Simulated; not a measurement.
# GaH₃+ (doublet): one geometry, many settings at a displaced geometry (v1)

Aim: run GaH₃+ (doublet) at one geometry under a spread of methods and options, and see what each costs and gives.

Program: an electronic-structure code, Gaussian basis. Level of theory: the settings change from run to run. These are calculated values, not measurements.

16 further runs of the same task are left out: 6 for a known fault of the program, 4 that didn't finish, 6 set aside as unsound or not needed.

**1. What is computed**

The geometry is a PBE0/def2-TZVP stationary point (not a proven minimum) with its atoms shifted at random (size 0.040 Å). No spin-orbit coupling is included. The filled d shell of Ga may be among the frozen orbitals whatever the setting's name suggests; the logs give the count.

4 atoms, charge 1, spin multiplicity 2.

Atoms are counted from 1 here; the program's logs count them from 0.

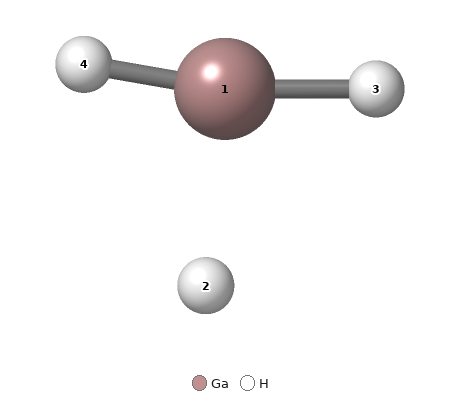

The geometry (gallium pink, hydrogen white); atoms are numbered from 1 in the order of the file.

As a file:

```xyz
4
GaH3
Ga    0.0001    0.0252    0.0012
H    -0.0007   -2.0635   -0.0099
H     0.0473    0.1905   -1.5797
H    -0.0555    0.1277    1.5044
```

**2. CISD/def2-mTZVP**

File in.yaml:

```yaml
crystal:
  periodic: [false, false, false]
  atoms:
    - {symbol: Ga, position_ang: [0.000130, 0.025231, 0.001232]}
    - {symbol: H, position_ang: [-0.000704, -2.063503, -0.009922]}
    - {symbol: H, position_ang: [0.047260, 0.190503, -1.579705]}
    - {symbol: H, position_ang: [-0.055517, 0.127689, 1.504438]}
basis:
  gaussian: {orbitals: def2-mTZVP}
total_charge: 1
magnetization: {spin_polarized: false, initial_magnetization: 1}
correlation: {active_space: {ras: {orbitals: [7, 1, 28], electrons: 15, max_holes: 2, max_particles: 2}, fixed_orbitals: true}}
output: {forces: true}
```

Launch:

```console
dft run in.yaml --threads 1 --pin off --events-out ev --progress --plain --max-ram 2393MiB
```

Log:

```text
Functional definition: HF
  name "HF"
  cite "Fock, Z. Phys. 61, 126 (1930) doi:10.1007/BF01340294"
  parent pbe
  exchange = exact_x
  correlation = 0
440 factors; integrals over basis functions are off by at most 7.1e-4 eV
mean field evaluation 1: about -52370.4193 eV, gradient 8.7e0 eV
mean field evaluation 2: about -52370.4197 eV, gradient 8.7e0 eV
mean field evaluation 4: about -52371.3737 eV, gradient 7.9e-1 eV
mean field evaluation 8: about -52371.3757 eV, gradient 3.2e-4 eV
mean field -52371.37569540 eV, -1924.6125582125 hartree, gradient 2.3e-6 eV, S^2 0.750000; 0 other end points of the search recorded, 0 dependent functions left out
reference -52371.37569540 eV, -1924.6125582125 hartree; 17, 16 occupied and 28, 29 virtual orbitals, 440 factors
state -52375.92302128 eV, -1924.7796693564 hartree
the calculation of the forces begins
Total energy: -52375.92302128 eV, -1924.7796693564 hartree
Atom 0 at     0.000130     0.025231     0.001232 Å, force     0.027227     0.262019    -1.315965 eV/Å
Atom 1 at    -0.000704    -2.063503    -0.009922 Å, force     0.001317    -0.202796    -0.015362 eV/Å
Atom 2 at     0.047260     0.190503    -1.579705 Å, force    -0.015452    -0.098380     0.766770 eV/Å
Atom 3 at    -0.055517     0.127689     1.504438 Å, force    -0.013092     0.039158     0.564558 eV/Å
Dipole moment:     0.001876    -0.183851     0.000834 e Å
```

Run time: 5.5 s. Hardware: 1 thread of Arm Neoverse V2, shared host.

From the report: 99,996 determinants.

**3. CCSDT/aug-cc-pVDZ**

Changes to in.yaml since step 2:

```diff
@@ -8,6 +8,7 @@
 basis:
-  gaussian: {orbitals: def2-mTZVP}
+  gaussian: {orbitals: aug-cc-pVDZ}
 total_charge: 1
 magnetization: {spin_polarized: false, initial_magnetization: 1}
-correlation: {active_space: {ras: {orbitals: [7, 1, 28], electrons: 15, max_holes: 2, max_particles: 2}, fixed_orbitals: true}}
+hamiltonian: {xc: {name: B3LYP}}
+correlation: {method: ccsdt, electrons: outside_noble_gas}
 output: {forces: true}
```

Launched as before.

Log (excerpt; [...] marks lines left out):

```text
Functional definition: B3LYP
  name "B3LYP"
  cite "Stephens, Devlin, Chabalowski & Frisch, J. Phys. Chem. 98, 11623 (1994) doi:10.1021/j100096a001"
  cite "Becke, Phys. Rev. A 38, 3098 (1988) doi:10.1103/PhysRevA.38.3098"
  cite "Lee, Yang & Parr, Phys. Rev. B 37, 785 (1988) doi:10.1103/PhysRevB.37.785"
  cite "Vosko, Wilk & Nusair, Can. J. Phys. 58, 1200 (1980) doi:10.1139/p80-159"
[...]
1118 factors; integrals over basis functions are off by at most 2.2e-7 eV
[...]
mean field -52416.20907468 eV, -1926.2601545120 hartree, gradient 9.4e-7 eV, S^2 0.750000; 0 other end points of the search recorded, 0 dependent functions left out
14 core orbitals not correlated: weight in the atoms' cores, before any rotation towards them, 0.996 or more for the frozen orbitals, at most 0.001 for the correlated occupied ones
reference -52370.15784928 eV, -1924.5678031930 hartree; 3, 2 occupied and 46, 47 virtual orbitals, 1118 factors
second order -1.56864117 eV of doubles, -0.21364155 eV of singles
cycle   1  -2.10765535 eV  change   -3.3e-1 eV  update   4.7e-2
[...]
cycle  15  -2.27974716 eV  change    6.8e-8 eV  update   4.0e-7
[...]
Total energy: -52372.43759644 eV, -1924.6515823559 hartree
Atom 0 at     0.000130     0.025231     0.001232 Å, force     0.028265     0.200808    -1.314011 eV/Å
Atom 1 at    -0.000704    -2.063503    -0.009922 Å, force     0.001385    -0.163651    -0.017079 eV/Å
Atom 2 at     0.047260     0.190503    -1.579705 Å, force    -0.009520    -0.084964     0.572419 eV/Å
Atom 3 at    -0.055517     0.127689     1.504438 Å, force    -0.020130     0.047806     0.758671 eV/Å
Dipole moment:     0.001999    -0.203223     0.000835 e Å
```

It took 51 s on 1 thread of Arm Neoverse V2, shared host; peak memory 0.68 GiB.

From the report: correlation -2.2797 eV; T1 0.032; largest double amplitude 0.06. The orbitals are Kohn-Sham ones, so correlation energy and T1 don't compare with those on Hartree-Fock orbitals.

**4. CCSDT/6-31G**

Changes to in.yaml since step 3:

```diff
@@ -8,7 +8,8 @@
 basis:
-  gaussian: {orbitals: aug-cc-pVDZ}
+  gaussian: {orbitals: 6-31G}
 total_charge: 1
 magnetization: {spin_polarized: false, initial_magnetization: 1}
-hamiltonian: {xc: {name: B3LYP}}
-correlation: {method: ccsdt, electrons: outside_noble_gas}
+hamiltonian: {xc: {name: r2SCAN}}
+correlation: {method: ccsdt, electrons: valence, diis_vectors: 4}
+accuracy: high
 output: {forces: true}
```

Launched as before.

Log (excerpt; [...] marks lines left out):

```text
Functional definition: r2SCAN
  name "r2SCAN"
  cite "Furness, Kaplan, Ning, Perdew & Sun, J. Phys. Chem. Lett. 11, 8208 (2020) doi:10.1021/acs.jpclett.0c02405"
  cite "Furness, Kaplan, Ning, Perdew & Sun, J. Phys. Chem. Lett. 11, 9248 (2020) doi:10.1021/acs.jpclett.0c03077"
  parent r2scan
[...]
588 factors; integrals over basis functions are off by at most 3.7e-9 eV
[...]
mean field -52405.37426731 eV, -1925.8619826851 hartree, gradient 8.9e-9 eV, S^2 0.750000; 0 other end points of the search recorded, 0 dependent functions left out
[...]
9 core orbitals not correlated: weight in the atoms' cores, before any rotation towards them, 1.000 or more for the frozen orbitals, at most 0.000 for the correlated occupied ones
reference -52361.90719526 eV, -1924.2645972502 hartree; 8, 7 occupied and 18, 19 virtual orbitals, 588 factors
second order -5.71847368 eV of doubles, -0.28210639 eV of singles
cycle   1  -5.53740661 eV  change    4.6e-1 eV  update   6.1e-2
[...]
cycle  30  -5.88818233 eV  change  -7.0e-11 eV  update   1.2e-9
[...]
Total energy: -52367.79537759 eV, -1924.4809839597 hartree
Atom 0 at     0.000130     0.025231     0.001232 Å, force     0.025691     0.405105    -1.198860 eV/Å
Atom 1 at    -0.000704    -2.063503    -0.009922 Å, force     0.001130    -0.362769    -0.015521 eV/Å
Atom 2 at     0.047260     0.190503    -1.579705 Å, force    -0.008298    -0.080645     0.513973 eV/Å
Atom 3 at    -0.055517     0.127689     1.504438 Å, force    -0.018523     0.038309     0.700408 eV/Å
Dipole moment:     0.001263    -0.131561     0.004327 e Å
```

Wall time 64 s (1 thread of Arm Neoverse V2, shared host); peak memory 0.76 GiB.

From the report: correlation -5.8882 eV; T1 0.019; largest double amplitude 0.08. The orbitals are Kohn-Sham ones, so correlation energy and T1 don't compare with those on Hartree-Fock orbitals.

**5. The runs in one table**

```
                                level         correlated  functions  energy (eV)   time
                      CISD/def2-mTZVP            valence         45  -52375.9230  5.5 s
CCSDT/aug-cc-pVDZ (on B3LYP orbitals)  outside noble gas         63  -52372.4376   51 s
     CCSDT/6-31G (on r2SCAN orbitals)            valence         35  -52367.7954   64 s
```

**6. Results**

| quantity | value |
| --- | --- |
| runs | 3 |
| quickest | CISD/def2-mTZVP, 5.5 s |
| slowest | CCSDT/6-31G (on r2SCAN orbitals), 64 s |

**Reading.** Total energies in different bases, with other cores or another treatment of relativity can't be set against each other. CCSDT/6-31G (on r2SCAN orbitals) took 11 times as long as CISD/def2-mTZVP; the jobs differ in more than the method.
